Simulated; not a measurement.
**CHN (singlet): one geometry, many settings at distance N1–H3 = 0.997 Å**

What do other methods and options give for CHN (singlet) at this geometry, and how long do they take?

Method: the settings change from run to run; program: unnamed code, Gaussian basis.

22 further runs of the same task are left out: 1 for a mislabelled method, 12 that didn't finish, 9 set aside as unsound or not needed.

### 1 What is computed

The geometry derives from a PBE0/def2-TZVP stationary point (not a proven minimum). One bond is set to the value named and the two fragments are kept rigid.

3 atoms, charge 0, spin multiplicity 1.

Atoms are counted from 1 here; the program's logs count them from 0.

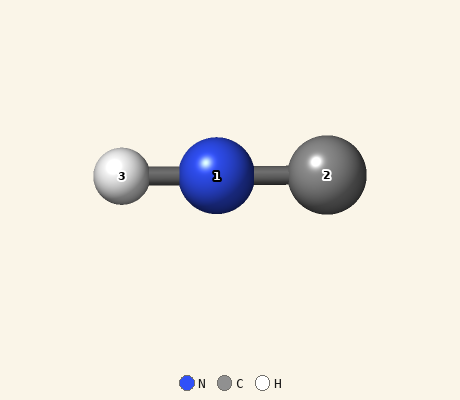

The geometry (nitrogen blue, carbon grey, hydrogen white); atoms are numbered from 1 in the order of the file.

### 2 CISD/6-31G

File in.yaml:

```yaml
crystal:
  periodic: [false, false, false]
  atoms:
    - {symbol: N, position_ang: [0.000000, 0.000000, 0.055493]}
    - {symbol: C, position_ang: [0.000000, 0.000000, -1.107975]}
    - {symbol: H, position_ang: [0.000000, 0.000000, 1.052482]}
basis:
  gaussian: {orbitals: 6-31G}
correlation: {active_space: {ras: {orbitals: [5, 0, 13], electrons: 10, max_holes: 2, max_particles: 2}, fixed_orbitals: true}}
accuracy: high
output: {forces: true}
```

Started as:

```bash
$ dft run in.yaml --threads 1 --pin off --events-out ev --progress --plain --max-ram 2393MiB
```

What it wrote:

```text
Functional definition: HF
  name "HF"
  cite "Fock, Z. Phys. 61, 126 (1930) doi:10.1007/BF01340294"
  parent pbe
  exchange = exact_x
  correlation = 0
462 factors; integrals over basis functions are off by at most 2.5e-9 eV
mean field evaluation 1: about -2524.9288 eV, gradient 1.7e1 eV
mean field evaluation 2: about -2524.9376 eV, gradient 1.7e1 eV
mean field evaluation 4: about -2525.5949 eV, gradient 2.9e0 eV
mean field evaluation 8: about -2525.6156 eV, gradient 7.3e-3 eV
mean field -2525.61564921 eV, -92.8146631845 hartree, gradient 9.2e-9 eV, S^2 0.000000; 0 other end points of the search recorded, 0 dependent functions left out
reference -2525.61564921 eV, -92.8146631845 hartree; 7, 7 occupied and 13, 13 virtual orbitals, 462 factors
state -2530.63222395 eV, -92.9990189061 hartree
the calculation of the forces begins
mean field evaluation 16: about -2525.6068 eV, gradient 7.0e-2 eV
Total energy: -2530.63222395 eV, -92.9990189061 hartree
Atom 0 at     0.000000     0.000000     0.055493 Å, force     0.000000     0.000000     3.028142 eV/Å
Atom 1 at     0.000000     0.000000    -1.107975 Å, force    -0.000000    -0.000000    -3.020875 eV/Å
Atom 2 at     0.000000     0.000000     1.052482 Å, force    -0.000000    -0.000000    -0.007266 eV/Å
Dipole moment:    -0.000000    -0.000000     0.638268 e Å
```

It took 0.69 s on 1 thread of Arm Neoverse V1, shared host.

From the report: 1,764 determinants.

### 3 CCSDT/6-31G

File in.yaml:

```yaml
crystal:
  periodic: [false, false, false]
  atoms:
    - {symbol: N, position_ang: [0.000000, 0.000000, 0.055493]}
    - {symbol: C, position_ang: [0.000000, 0.000000, -1.107975]}
    - {symbol: H, position_ang: [0.000000, 0.000000, 1.052482]}
basis:
  gaussian: {orbitals: 6-31G}
magnetization: {spin_polarized: true, initial_magnetization: 0}
hamiltonian: {xc: {name: PBE0}}
correlation: {method: ccsdt, electrons: outside_noble_gas, diis_vectors: 2}
```

The command is unchanged.

What it wrote (excerpt; [...] marks lines left out):

```text
Functional definition: PBE0
  name "PBE0"
  cite "Adamo & Barone, J. Chem. Phys. 110, 6158 (1999) doi:10.1063/1.478522"
  cite "Perdew, Burke & Ernzerhof, Phys. Rev. Lett. 77, 3865 (1996) doi:10.1103/PhysRevLett.77.3865"
  parent pbe
[...]
452 factors; integrals over basis functions are off by at most 1.1e-7 eV
[...]
mean field -2537.52113027 eV, -93.2521815438 hartree, gradient 2.9e-6 eV, S^2 0.000000; 0 other end points of the search recorded, 0 dependent functions left out
2 core orbitals not correlated: weight in the atoms' cores, before any rotation towards them, 1.000 or more for the frozen orbitals, at most 0.000 for the correlated occupied ones
reference -2525.44529143 eV, -92.8084026518 hartree; 5, 5 occupied and 13, 13 virtual orbitals, 452 factors
second order -5.40487710 eV of doubles, -0.13354992 eV of singles
cycle   1  -5.16726906 eV  change    3.6e-1 eV  update   1.0e-1
[...]
cycle  16  -5.72943376 eV  change   -9.1e-7 eV  update   4.5e-7
Total energy: -2531.17472520 eV, -93.0189554591 hartree
```

Run time: 1.5 s. Hardware: 1 thread of Arm Neoverse V1, shared host.

From the report: ⟨S²⟩ of the determinant 0.000 (pure singlet: 0.00); correlation -5.7294 eV; T1 0.007; largest double amplitude 0.09. The orbitals are Kohn-Sham ones, so correlation energy and T1 don't compare with those on Hartree-Fock orbitals.

### 4 CCSD on UHF/aug-cc-pVDZ

Edit in.yaml of step 3 so:

```diff
@@ -7,5 +7,4 @@
 basis:
-  gaussian: {orbitals: 6-31G}
+  gaussian: {orbitals: aug-cc-pVDZ}
 magnetization: {spin_polarized: true, initial_magnetization: 0}
-hamiltonian: {xc: {name: PBE0}}
-correlation: {method: ccsdt, electrons: outside_noble_gas, diis_vectors: 2}
+correlation: {method: ccsd, electrons: outside_noble_gas}
```

Same command.

What it wrote (excerpt; [...] marks lines left out):

```text
Functional definition: HF
  name "HF"
  cite "Fock, Z. Phys. 61, 126 (1930) doi:10.1007/BF01340294"
  parent pbe
[...]
555 factors; integrals over basis functions are off by at most 9.2e-4 eV
[...]
mean field -2527.16880304 eV, -92.8717405354 hartree, gradient 1.9e-6 eV, S^2 0.000000; 0 other end points of the search recorded, 0 dependent functions left out
2 core orbitals not correlated: weight in the atoms' cores, before any rotation towards them, 1.000 or more for the frozen orbitals, at most 0.000 for the correlated occupied ones
reference -2527.16880304 eV, -92.8717405354 hartree; 5, 5 occupied and 48, 48 virtual orbitals, 555 factors
second order -7.66337212 eV of doubles, -0.00000000 eV of singles
cycle   1  -7.70768859 eV  change   -4.4e-2 eV  update   7.8e-2
[...]
cycle  10  -8.03078202 eV  change    2.5e-6 eV  update   3.0e-6
Total energy: -2535.19958507 eV, -93.1668663312 hartree
```

It took 1.1 s on 1 thread of Arm Neoverse V1, shared host.

From the report: ⟨S²⟩ of the determinant 0.000 (pure singlet: 0.00); correlation -8.0308 eV; T1 0.016; largest double amplitude 0.05.

### 5 NEVPT4(SD)(4,3)/6-31G

File in.yaml:

```yaml
crystal:
  periodic: [false, false, false]
  atoms:
    - {symbol: N, position_ang: [0.000000, 0.000000, 0.055493]}
    - {symbol: C, position_ang: [0.000000, 0.000000, -1.107975]}
    - {symbol: H, position_ang: [0.000000, 0.000000, 1.052482]}
basis:
  gaussian: {orbitals: 6-31G}
correlation: {method: fic_nevpt4_sd, electrons: valence, active_space: {window: {electrons: 4, orbitals: 3}, states: [{multiplicity: 1, weights: [1, 1]}, {multiplicity: 3, weights: [1]}]}}
```

Launched as before.

What it wrote (excerpt; [...] marks lines left out):

```text
Functional definition: HF
  name "HF"
  cite "Fock, Z. Phys. 61, 126 (1930) doi:10.1007/BF01340294"
  parent pbe
[...]
452 factors; integrals over basis functions are off by at most 1.1e-7 eV
[...]
mean field -2525.61564919 eV, -92.8146631839 hartree, gradient 1.4e-6 eV, S^2 0.000000; 0 other end points of the search recorded, 0 dependent functions left out
reference -2525.61564919 eV, -92.8146631839 hartree; 7, 7 occupied and 13, 13 virtual orbitals, 452 factors
state -2526.04680517 eV, -92.8305078741 hartree
state -2517.18873703 eV, -92.5049798740 hartree
state -2526.04680517 eV, -92.8305078741 hartree; corrected -2531.00288916 eV, -93.0126406012 hartree
state -2517.18873703 eV, -92.5049798740 hartree; corrected -2522.35033957 eV, -92.6946652688 hartree
state -2520.13641599 eV, -92.6133050777 hartree
state -2520.13641599 eV, -92.6133050777 hartree; corrected -2525.10661320 eV, -92.7959564563 hartree
state -2525.93815933 eV, -92.8265152129 hartree
state -2517.74394477 eV, -92.5253833822 hartree
state -2525.93815933 eV, -92.8265152129 hartree; corrected -2530.93576948 eV, -93.0101739987 hartree
state -2517.74394477 eV, -92.5253833822 hartree; corrected -2521.56831849 eV, -92.6659265242 hartree
state -2518.98090562 eV, -92.5708408549 hartree
state -2518.98090562 eV, -92.5708408549 hartree; corrected -2522.98825509 eV, -92.7181082319 hartree
state -2526.04680517 eV, -92.8305078741 hartree; corrected -2531.00288916 eV, -93.0126406012 hartree
state -2517.18873703 eV, -92.5049798740 hartree; corrected -2522.35033957 eV, -92.6946652688 hartree
state -2520.13641599 eV, -92.6133050777 hartree; corrected -2525.10661320 eV, -92.7959564563 hartree
Total energy: -2526.15328064 eV, -92.8344207754 hartree
```

Wall time 0.69 s (1 thread of Arm Neoverse V1, shared host).

From the report: 5 determinants; active occupations (of the averaged states) 1.98, 1.33, 0.70.

### 6 BCCD(T) on RHF/6-31G

File in.yaml:

```yaml
crystal:
  periodic: [false, false, false]
  atoms:
    - {symbol: N, position_ang: [0.000000, 0.000000, 0.055493]}
    - {symbol: C, position_ang: [0.000000, 0.000000, -1.107975]}
    - {symbol: H, position_ang: [0.000000, 0.000000, 1.052482]}
basis:
  gaussian: {orbitals: 6-31G}
magnetization: {spin_polarized: false}
correlation: {method: bccd_t, electrons: outside_noble_gas}
accuracy: high
scf: {lower_state_search: light}
output: {forces: true}
```

Launched as before.

What it wrote (excerpt; [...] marks lines left out):

```text
Functional definition: HF
  name "HF"
  cite "Fock, Z. Phys. 61, 126 (1930) doi:10.1007/BF01340294"
  parent pbe
[...]
462 factors; integrals over basis functions are off by at most 2.5e-9 eV
[...]
mean field -2525.61564921 eV, -92.8146631845 hartree, gradient 9.2e-9 eV, S^2 0.000000; 0 other end points of the search recorded, 0 dependent functions left out
2 core orbitals not correlated: weight in the atoms' cores, before any rotation towards them, 1.000 or more for the frozen orbitals, at most 0.000 for the correlated occupied ones
reference -2525.61564921 eV, -92.8146631845 hartree; 5, 5 occupied and 13, 13 virtual orbitals, 462 factors
second order -5.14914887 eV of doubles, -0.00000000 eV of singles
cycle   1  -5.03016111 eV  change    1.2e-1 eV  update   8.8e-2
[...]
cycle  21  -5.32945682 eV  change   7.7e-11 eV  update  1.4e-10
perturbative correction -0.24136731 eV, -0.0088700852 hartree
[...]
Total energy: -2531.18647334 eV, -93.0193871955 hartree
Atom 0 at     0.000000     0.000000     0.055493 Å, force     0.000000     0.000000     3.879845 eV/Å
Atom 1 at     0.000000     0.000000    -1.107975 Å, force    -0.000000    -0.000000    -4.141737 eV/Å
Atom 2 at     0.000000     0.000000     1.052482 Å, force    -0.000000    -0.000000     0.261893 eV/Å
Dipole moment:     0.000000     0.000000     0.646428 e Å
```

It took 0.58 s on 1 thread of Arm Neoverse V1, shared host.

From the report: correlation -5.5708 eV; largest double amplitude 0.09.

### 7 NEVPT4(SD)(4,5)/6-31G

File in.yaml:

```yaml
crystal:
  periodic: [false, false, false]
  atoms:
    - {symbol: N, position_ang: [0.000000, 0.000000, 0.055493]}
    - {symbol: C, position_ang: [0.000000, 0.000000, -1.107975]}
    - {symbol: H, position_ang: [0.000000, 0.000000, 1.052482]}
basis:
  gaussian: {orbitals: 6-31G, point_charges: [{charge: 1.00, position_ang: [3.088, 0.694, -0.202]}]}
correlation: {method: fic_nevpt4_sd, electrons: all, active_space: {window: {electrons: 4, orbitals: 5}}}
scf: {lower_state_search: light}
```

Same command.

What it wrote:

```text
Functional definition: HF
  name "HF"
  cite "Fock, Z. Phys. 61, 126 (1930) doi:10.1007/BF01340294"
  parent pbe
  exchange = exact_x
  correlation = 0
291 factors; integrals over basis functions are off by at most 2.0e-4 eV
mean field evaluation 1: about -2525.0126 eV, gradient 1.7e1 eV
mean field evaluation 2: about -2525.0211 eV, gradient 1.7e1 eV
mean field evaluation 4: about -2525.7076 eV, gradient 2.8e0 eV
mean field evaluation 8: about -2525.7281 eV, gradient 7.1e-3 eV
mean field -2525.72810878 eV, -92.8187959978 hartree, gradient 1.1e-6 eV, S^2 0.000000; 0 other end points of the search recorded, 0 dependent functions left out
reference -2525.72810878 eV, -92.8187959978 hartree; 7, 7 occupied and 13, 13 virtual orbitals, 291 factors
state -2527.67017677 eV, -92.8901656798 hartree
state -2527.67017677 eV, -92.8901656798 hartree; corrected -2531.21910109 eV, -93.0205862432 hartree
Total energy: -2531.21910109 eV, -93.0205862432 hartree
```

Wall time 0.51 s (1 thread of Arm Neoverse V1, shared host).

From the report: 100 determinants; active occupations 1.95, 1.95, 0.05, 0.05, 0.00.

### 8 CCSD(T) on RHF/6-31G

File in.yaml:

```yaml
crystal:
  periodic: [false, false, false]
  atoms:
    - {symbol: N, position_ang: [0.000000, 0.000000, 0.055493]}
    - {symbol: C, position_ang: [0.000000, 0.000000, -1.107975]}
    - {symbol: H, position_ang: [0.000000, 0.000000, 1.052482]}
basis:
  gaussian: {orbitals: 6-31G}
magnetization: {spin_polarized: false}
correlation: {method: ccsd_t, electrons: outside_noble_gas}
accuracy: high
```

Same command.

What it wrote (excerpt; [...] marks lines left out):

```text
Functional definition: HF
  name "HF"
  cite "Fock, Z. Phys. 61, 126 (1930) doi:10.1007/BF01340294"
  parent pbe
[...]
462 factors; integrals over basis functions are off by at most 2.5e-9 eV
[...]
mean field -2525.61564921 eV, -92.8146631845 hartree, gradient 9.2e-9 eV, S^2 0.000000; 0 other end points of the search recorded, 0 dependent functions left out
2 core orbitals not correlated: weight in the atoms' cores, before any rotation towards them, 1.000 or more for the frozen orbitals, at most 0.000 for the correlated occupied ones
reference -2525.61564921 eV, -92.8146631845 hartree; 5, 5 occupied and 13, 13 virtual orbitals, 462 factors
second order -5.14914887 eV of doubles, -0.00000000 eV of singles
cycle   1  -5.04489445 eV  change    1.0e-1 eV  update   8.8e-2
[...]
cycle  20  -5.35655510 eV  change   1.7e-10 eV  update  4.2e-10
perturbative correction -0.21299768 eV, -0.0078275202 hartree
Total energy: -2531.18520199 eV, -93.0193404740 hartree
```

Wall time 0.27 s (1 thread of Arm Neoverse V1, shared host).

From the report: correlation -5.5696 eV; T1 0.020; largest double amplitude 0.09.

### 9 CCSDT/6-31G*

Edit in.yaml of step 8 so:

```diff
@@ -7,5 +7,5 @@
 basis:
-  gaussian: {orbitals: 6-31G}
+  gaussian: {orbitals: "6-31G*"}
 magnetization: {spin_polarized: false}
-correlation: {method: ccsd_t, electrons: outside_noble_gas}
-accuracy: high
+hamiltonian: {xc: {name: B3LYP}}
+correlation: {method: ccsdt, electrons: valence, diis_vectors: 1}
```

Same command.

What it wrote (excerpt; [...] marks lines left out):

```text
Functional definition: B3LYP
  name "B3LYP"
  cite "Stephens, Devlin, Chabalowski & Frisch, J. Phys. Chem. 98, 11623 (1994) doi:10.1021/j100096a001"
  cite "Becke, Phys. Rev. A 38, 3098 (1988) doi:10.1103/PhysRevA.38.3098"
  cite "Lee, Yang & Parr, Phys. Rev. B 37, 785 (1988) doi:10.1103/PhysRevB.37.785"
  cite "Vosko, Wilk & Nusair, Can. J. Phys. 58, 1200 (1980) doi:10.1139/p80-159"
[...]
542 factors; integrals over basis functions are off by at most 1.2e-7 eV
[...]
mean field -2541.42736909 eV, -93.3957331726 hartree, gradient 1.2e-6 eV, S^2 0.000000; 0 other end points of the search recorded, 0 dependent functions left out
2 core orbitals not correlated: weight in the atoms' cores, before any rotation towards them, 1.000 or more for the frozen orbitals, at most 0.000 for the correlated occupied ones
reference -2526.42780206 eV, -92.8445092513 hartree; 5, 5 occupied and 25, 25 virtual orbitals, 542 factors
second order -7.66760510 eV of doubles, -0.20623279 eV of singles
cycle   1  -7.56810573 eV  change    3.0e-1 eV  update   9.9e-2
[...]
cycle  21  -8.24432778 eV  change    4.8e-7 eV  update   4.7e-7
Total energy: -2534.67212983 eV, -93.1474827089 hartree
```

Run time: 1.8 s. Hardware: 1 thread of Arm Neoverse V1, shared host.

From the report: correlation -8.2443 eV; T1 0.007; largest double amplitude 0.09. The orbitals are Kohn-Sham ones, so correlation energy and T1 don't compare with those on Hartree-Fock orbitals.

### 10 MRCISD+Q(relaxed)(4,5)/6-31G

File in.yaml:

```yaml
crystal:
  periodic: [false, false, false]
  atoms:
    - {symbol: N, position_ang: [0.000000, 0.000000, 0.055493]}
    - {symbol: C, position_ang: [0.000000, 0.000000, -1.107975]}
    - {symbol: H, position_ang: [0.000000, 0.000000, 1.052482]}
basis:
  gaussian: {orbitals: 6-31G}
correlation: {method: fic_mrcisd_q_relaxed, electrons: outside_noble_gas, active_space: {window: {electrons: 4, orbitals: 5}}}
```

The command is unchanged.

What it wrote (excerpt; [...] marks lines left out):

```text
Functional definition: HF
  name "HF"
  cite "Fock, Z. Phys. 61, 126 (1930) doi:10.1007/BF01340294"
  parent pbe
[...]
291 factors; integrals over basis functions are off by at most 2.0e-4 eV
[...]
mean field -2525.61548916 eV, -92.8146573029 hartree, gradient 1.4e-6 eV, S^2 0.000000; 0 other end points of the search recorded, 0 dependent functions left out
reference -2525.61548916 eV, -92.8146573029 hartree; 7, 7 occupied and 13, 13 virtual orbitals, 291 factors
state -2527.57884508 eV, -92.8868093021 hartree
contracted CI cycle   1: correlation 0.00000000 eV, 0.0000000000 hartree, residual 1.60e1 eV
contracted CI cycle   2: correlation -3.23183113 eV, -0.1187676035 hartree, residual 3.19e0 eV
contracted CI cycle   3: correlation -3.37896757 eV, -0.1241747678 hartree, residual 1.67e0 eV
contracted CI cycle   4: correlation -3.42197682 eV, -0.1257553287 hartree, residual 7.78e-1 eV
contracted CI cycle   5: correlation -3.43247970 eV, -0.1261413024 hartree, residual 3.68e-1 eV
contracted CI cycle   6: correlation -3.43451241 eV, -0.1262160031 hartree, residual 1.69e-1 eV
contracted CI cycle   7: correlation -3.43490327 eV, -0.1262303668 hartree, residual 6.89e-2 eV
contracted CI cycle   8: correlation -3.43497053 eV, -0.1262328386 hartree, residual 2.53e-2 eV
contracted CI cycle   9: correlation -3.43498082 eV, -0.1262332167 hartree, residual 1.02e-2 eV
contracted CI cycle  10: correlation -3.43498258 eV, -0.1262332816 hartree, residual 4.03e-3 eV
contracted CI cycle  11: correlation -3.43498285 eV, -0.1262332915 hartree, residual 1.41e-3 eV
state -2527.57884508 eV, -92.8868093021 hartree; corrected -2531.20745906 eV, -93.0201584064 hartree
Total energy: -2531.20745906 eV, -93.0201584064 hartree
```

Run time: 0.75 s. Hardware: 1 thread of Arm Neoverse V1, shared host.

From the report: 100 determinants; active occupations 1.95, 1.95, 0.05, 0.05, 0.00.

### 11 The runs in one table

Where basis and cores are those of an earlier FCI/6-31G run (-2531.2140 eV), and the state is the same kind, the miss against it is given.

```tsv
level	correlated	functions	energy (eV)	from FCI (meV)	time
CISD/6-31G	outside noble gas	20	-2530.6322	581.8	0.69 s
CCSDT/6-31G (on PBE0 orbitals)	outside noble gas	20	-2531.1747	39.3	1.5 s
CCSD on UHF/aug-cc-pVDZ	outside noble gas	55	-2535.1996		1.1 s
NEVPT4(SD)(4,3)/6-31G (mean of several states)	valence	20	-2526.1533		0.69 s
BCCD(T) on RHF/6-31G	outside noble gas	20	-2531.1865	27.5	0.58 s
NEVPT4(SD)(4,5)/6-31G (beside a point charge)	all	20	-2531.2191		0.51 s
CCSD(T) on RHF/6-31G	outside noble gas	20	-2531.1852	28.8	0.27 s
CCSDT/6-31G* (on B3LYP orbitals)	valence	32	-2534.6721		1.8 s
MRCISD+Q(relaxed)(4,5)/6-31G	outside noble gas	20	-2531.2075	6.5	0.75 s
```

### 12 What came out

| quantity | value |
| --- | --- |
| runs | 9 |
| quickest | CCSD(T) on RHF/6-31G, 0.27 s |
| slowest | CCSDT/6-31G* (on B3LYP orbitals), 1.8 s |

What this shows: Total energies in different bases, with other cores or another treatment of relativity can't be set against each other. CCSDT/6-31G* (on B3LYP orbitals) took 7 times as long as CCSD(T) on RHF/6-31G; the jobs differ in more than the method. Among the correlated runs with a miss given, it spans +7 to +582 meV. Cores frozen from Kohn-Sham orbitals shift the total energy.
